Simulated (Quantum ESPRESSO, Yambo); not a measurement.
A series of runs on WS2 (Tungstenite).

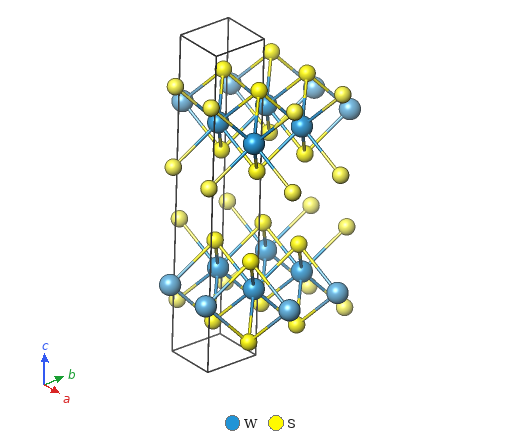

The structure (tungsten blue, sulfur yellow). 2×2×1 cells are drawn. Some periodic images of atoms are drawn too.

```
W S
1.0
     3.15320    0.00000    0.00000
    -1.57660    2.73075    0.00000
     0.00000    0.00000   12.32300
W S
2 4
Cartesian
  0.0000 1.8205 3.0808
  1.5766 0.9103 9.2423
  0.0000 1.8205 7.6711
  1.5766 0.9103 1.5096
  0.0000 1.8205 10.8134
  1.5766 0.9103 4.6519
```

The cell and positions come from the Crystallography Open Database and are kept as given unless a step says otherwise. Spin-orbit coupling is left out unless a run names it.

G0W0 on PBE (6×6×2 mesh, Godby-Needs plasmon pole) with the screening cutoff raised and the other setting held. Program: Yambo 5.3.0.

```csv
run,1000 × cutoff^(−3/2) (eV^(−3/2)),G0W0 gap (eV)
"106 bands, screening to 204.1 eV",0.343,1.366
"106 bands, screening to 129.3 eV",0.6801,1.348
"106 bands, screening to 68 eV",1.783,1.279
"106 bands, screening to 40.8 eV",3.837,1.260
```

**Question.** Fit the values against 1000 × cutoff^(−3/2) by a straight line and predict the withheld run, 106 bands, screening to 163.3 eV (1000 × cutoff^(−3/2) = 0.4792). How good is the prediction?

Least squares: the means are x = 1.661 and y = 1.313 eV; Σ(x − x̄)(y − ȳ) = -0.2245 and Σ(x − x̄)² = 7.45, so the slope is -0.03014.

G0W0: 1.363 −0.0301 x eV, with an r.m.s. residual of 0.018 eV. It predicts 1.349 eV; the run gave 1.361 eV, a miss of +0.012 eV, 11 % of the range of the series. The form holds roughly.

With all rows in place the slope between neighbours lies between -0.06425 and -0.00909, so the series is no line and its intercept is not to be trusted; the two rows nearest to it give 1.379 eV.

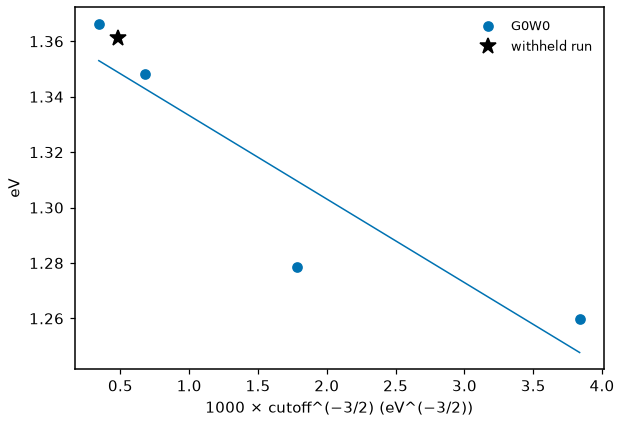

The fit and the withheld run.

Bands and cutoff are coupled, so one setting never gives the basis limit.

Limits: not at the basis limit; no spin-orbit coupling; coarse k mesh.

Measured cost of this study's runs, whether or not they are used above (PBE, WS2, 6 atoms, k-mesh 6×6×2, cutoff 62 Ry), on shared hosts:

| program | run | bands | hardware | wall time |
| --- | --- | --- | --- | --- |
| Quantum ESPRESSO's pw.x | SCF | – | 8 MPI ranks of Arm Neoverse V2 | 9.9 s |
| Quantum ESPRESSO's pw.x | states at fixed density | 342 | 8 MPI ranks of Arm Neoverse V2 | 66 s |

Each time is that of one step. Some steps read the files of earlier runs, which need not all be listed here.

[Paths, hosts, dates, memory and timing lines, banners, echoed tables and standing remarks are left out of the program output.]

[Logs are printed without paths, hosts, clocks, repeated set-up lines and the standing remarks that a program may print on its own settings, such as how far it seeks lower states.]

[Runs of the session that timed out or met a known fault of the program may be left out.]

[Hosts, paths, dates, database ids (printed as entryN), source tags and the programs' standing remarks are cut or masked in the printed files.]

[This study's Quantum ESPRESSO runs used version 7.5.]
